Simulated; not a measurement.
# How the atoms of BP vibrate

BP, hexagonal, space group P6₃mc (No. 186). Drawn are three of the zone-centre modes. The arrows give direction and relative size of each atom's displacement. Modes computed with LDA by linear response.

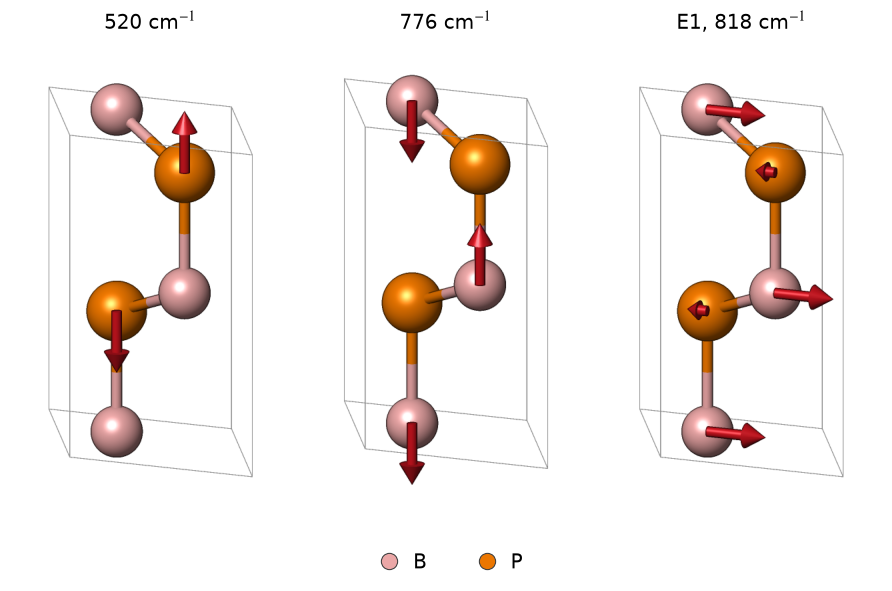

- The mode at 520 cm⁻¹: P has 100 % of the kinetic energy.
- The mode at 776 cm⁻¹: the P atoms stay at rest and the B atoms move.
- The E1 mode at 818 cm⁻¹ is twofold, so the motion can also point elsewhere; in it B has 74 % of the kinetic energy. It is active in infrared absorption and Raman scattering.
- The electric field that a polar vibration sets up near the zone centre splits off a longitudinal mode at a higher frequency, which isn't drawn here.

This is not the usual form of BP, which has the space group F4̄3m.

Cost of the run (DFPT phonons and Raman tensors, LDA, BP, 4 atoms, k-mesh 12×12×6, cutoff 1034 eV): 1.9 min of wall time on 8 threads of Intel Xeon at 2.70GHz, shared host.
